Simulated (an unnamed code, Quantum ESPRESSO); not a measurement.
## TmN: vibrational entropy S against temperature, fitted and tested on a withheld row

System: TmN, 1 Tm and 1 N in the cell, space group Fm-3m. Cell as run: a = 3.355, b = 3.355, c = 3.355 Å, angles 60.0, 60.0, 60.0°, 2 atoms.

Method: DFT PBEsol, scalar-relativistic, plane waves, PseudoDojo norm-conserving, 4f in core pseudopotentials (Quantum ESPRESSO 7.5). Settings shared by all rows: cutoff 72 Ry, 12×12×12 k-mesh, Gaussian occupations, smearing width 0.002 Ry, 4×4×4 q-mesh, acoustic sum rule “simple”, DOS mesh 16×16×16. The files freeze the 4f shell of Tm into the core, so its moment is left out. QE PseudoDojo and the unnamed code, PseudoDojo differ by 1.4 cm⁻¹ in the root mean square and by 3.4 cm⁻¹ at most, 0.6 % of the highest mode compared (acoustic modes at Γ left out; ph.x's values are those before the sum rule). These are harmonic frequencies at zero temperature: anharmonic shifts and linewidths and thermal expansion are left out. Spin-orbit coupling is left out, which can matter for the heavy elements here. The 4f electrons are frozen in the core as for a trivalent ion, in files made for PBE, so their moments and any magnetic order are left out. The cutoff lies under the value recommended for these files.

Harmonic thermodynamic functions per atom, summed over the density of states scaled to three modes an atom; melting is ignored.

Results; the value marked ? is withheld:

| temperature (K) | vibrational entropy S (J/mol-atom/K) |
| --- | --- |
| 0 | 0.00 |
| 50 | 1.73 |
| 100 | 6.77 |
| 200 | 16.52 |
| 300 | 24.39 |
| 400 | 30.65 |
| 500 | 35.77 |
| 600 | 40.07 |
| 700 | ? |
| 800 | 46.99 |
| 900 | 49.86 |
| 1000 | 52.43 |

What vibrational entropy S should the row at temperature = 700 K hold? Fit a suitable law to the other rows.

**Law.** At high temperature the harmonic entropy is S = 3R [ln(T/θ₀) + 1] + b/T², with kθ₀ the geometric mean of ħω, so S − 3R ln T is a straight line in 1/T² (3R = 24.943 J/(mol K), T in K). Only rows from 300 K up are used. In symbols, S − 3R ln T = c0 + c1 (10⁴/T²), with vibrational entropy S in J/mol-atom/K.

**Fit.** Least squares on 7 rows: the means are 0.0399084 for 10⁴/T² and -119.264 for S − 3R ln T; the sums about the means are Sxx = 0.00797109 and Sxy = 0.156841. So c1 = Sxy/Sxx = 19.6762 and c0 = -119.264 − c1 × 0.0399084 = -120.049.

| temperature (K) | 10⁴/T² | S − 3R ln T | computed | fit | computed − fit |
| --- | --- | --- | --- | --- | --- |
| 300 | 0.11111 | -117.8817 | 24.39 | 24.409 | -0.019 |
| 400 | 0.0625 | -118.7975 | 30.65 | 30.628 | 0.022 |
| 500 | 0.04 | -119.2435 | 35.77 | 35.752 | 0.018 |
| 600 | 0.027778 | -119.4912 | 40.07 | 40.059 | 0.011 |
| 800 | 0.015625 | -119.7469 | 46.99 | 46.995 | -0.005 |
| 900 | 0.012346 | -119.8149 | 49.86 | 49.869 | -0.009 |
| 1000 | 0.01 | -119.8729 | 52.43 | 52.451 | -0.021 |

The intercept is 3R (1 − ln θ₀), so θ₀ = exp(1 − c0/3R) = 335 K, or 233 cm⁻¹.

**Prediction.** At temperature = 700 K, 10⁴/T² = 0.020408, the fit gives S − 3R ln T = -119.6474, so the law predicts 43.759 J/mol-atom/K. The computed value is 43.76 J/mol-atom/K, within one unit of its last digit of the prediction. The row lies between fitted rows, so this is an interpolation.

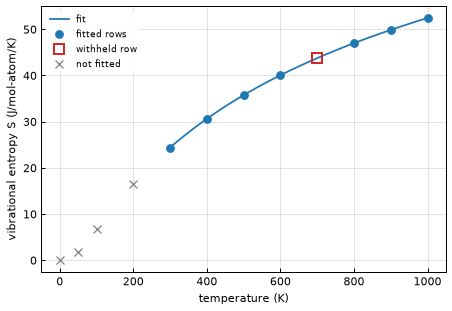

The rows, the fitted law and the withheld row.

Measured cost of this study's runs, whether or not they are used above (PBEsol, TmN, 2 atoms, k-mesh 12×12×12, cutoff 72 Ry), on shared hosts:

| program | run | q-mesh | hardware | wall time |
| --- | --- | --- | --- | --- |
| Quantum ESPRESSO's pw.x | SCF | – | 4 MPI ranks of AMD EPYC 9R45 (Zen 5) | 5.4 s |
| Quantum ESPRESSO's ph.x | phonons by linear response | 4×4×4 | 4 MPI ranks of AMD EPYC 9R45 (Zen 5) | 23 min |
| Quantum ESPRESSO's matdyn.x | phonon density of states | 4×4×4 | 1 thread of AMD EPYC 9R45 (Zen 5) | 4.3 s |

Each time is that of one step. Some steps read the files of earlier runs, which need not all be listed here.

[Hosts, paths, dates, database ids (printed as entryN), source tags and the programs' standing remarks are cut or masked in the printed files.]
